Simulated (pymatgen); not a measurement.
# ScAl₃: X-ray and neutron lines compared

ScAl₃ in the cubic space group Pm3̄m; a = 4.088 Å (computed by DFT). The two patterns below are simulations from the same structure, for Cu Kα radiation (1.5418 Å) and neutrons of 1.225 Å (without magnetic scattering). The axis d doesn’t depend on the wavelength, so lines of the same planes stand at the same place.

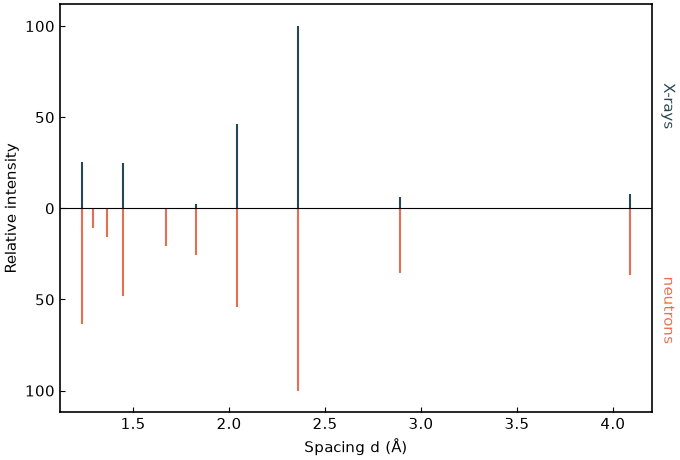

(111), at d = 2.360 Å, is the strongest line with both in the range shown. (311) goes from 25 % with X-rays to 64 % with neutrons. X-rays scatter from electrons, so Sc with 21 of them outweighs Al with 13, and the atoms' scattering falls off towards small d. Neutrons scatter from nuclei, without such a fall-off, and with scattering lengths that have nothing to do with the number of electrons: 12.3 fm for Sc and 3.4 fm for Al. The X-ray pattern was computed with B factors of 0.9 to 1.4 Å², the neutron pattern with a B factor of 1.5 Å². Both patterns are scaled to their strongest line in the range shown, and some weak lines are left out.

Run times and hardware (pymatgen, ScAl3), all on 1 thread of Arm Neoverse V1, shared host:

| run | wall time |
| --- | --- |
| X-ray powder pattern | 1.4 s |
| neutron powder pattern | 1.6 s |
